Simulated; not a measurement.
# Direct or indirect: Ba2CaP2 sheet (P-3m1)

```
Ba Ca P
1.0
     4.62627    0.00000    0.00000
    -2.31314    4.00647    0.00000
     0.00000    0.00000   21.11000
Ba Ca P
2 1 2
Direct
  0.00000 0.00000 0.35519
  0.33333 0.66667 0.64481
  0.66667 0.33333 0.50000
  0.00000 0.00000 0.57855
  0.33333 0.66667 0.42145
```

Method: PBE, independent particles, without spin-orbit coupling, line width 0.15 eV (Gaussian). The band structure gives a fundamental gap of 0.11 eV. The spectrum of vertical transitions near the edge:

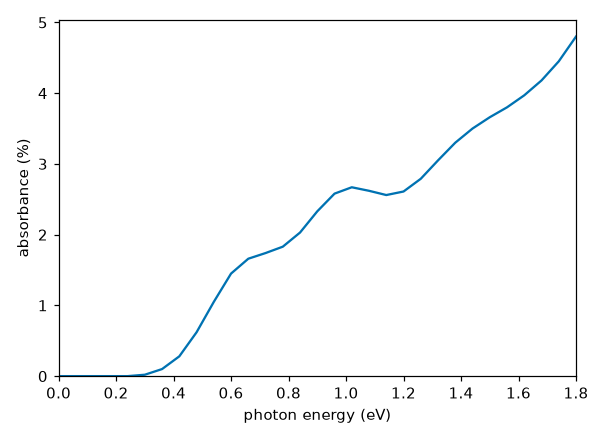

**Question.** Is the gap direct or indirect, and about where do vertical transitions set in?

**Answer.** Indirect, by the band path, whose least direct gap is 0.45 eV. The curves fit this: they stay near zero above 0.11 eV and rise only from about 0.5 eV, though a forbidden direct transition would look alike. Lines are broadened by 0.15 eV, which spreads the edge, and phonons, which would give weak absorption from the fundamental gap up, are left out.

Cells made by substitution are models, which may or may not match a known phase.

Run times and hardware (PBE, Ba2CaP2, 5 atoms, cutoff 420 eV), all on 4 threads of Intel Xeon 6975P-C (Granite Rapids), shared host:

| run | k-mesh | dense mesh | wall time |
| --- | --- | --- | --- |
| cell relaxation | 7×7×1 | – | 18 s |
| SCF and bands | 7×7×1 | – | 3.6 s |
| SCF and optical response | 9×9×1 | 12×12×1 | 83 s |

[Logs are printed without paths, hosts, clocks, repeated set-up lines and the standing remarks that a program may print on its own settings, such as how far it seeks lower states.]
